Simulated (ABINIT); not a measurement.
# Bands of BN along high-symmetry lines

BN, hexagonal, space group P6₃/mmc (No. 194), with a = 2.504 Å and c = 6.661 Å. These bands were computed with LDA in ABINIT (a plane-wave cutoff of 980 eV). Dots are the computed points. Zero is the top of the valence band.

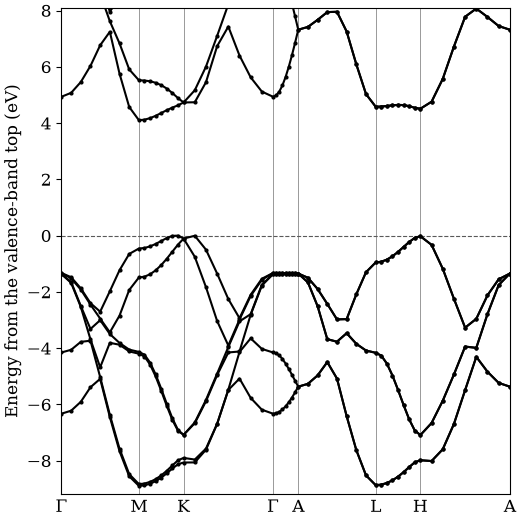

**Where on the path is the highest filled state?** Between K and M (about 12 % of the way from K). Another maximum, between K and Γ (about 13 % of the way from K), lies only 5 meV lower.

**Where does the lowest empty state lie?** At M.

**Is the gap on this path direct, and how large is it?** Indirect, 4.10 eV; the smallest vertical gap is 4.53 eV.

Gaps from LDA tend to fall short of measured ones, often by a third or more.

Measured cost of this study's runs, whether or not they are used above (ABINIT, LDA, BN, 4 atoms, cutoff 36 Ha), all on 4 MPI ranks of Arm Neoverse V1, shared host:

| run | k-mesh | wall time |
| --- | --- | --- |
| SCF | 9×9×4 | 12 s |
| bands | – | 14 s |

Each time is that of one step. Some steps read the files of earlier runs, which need not all be listed here.
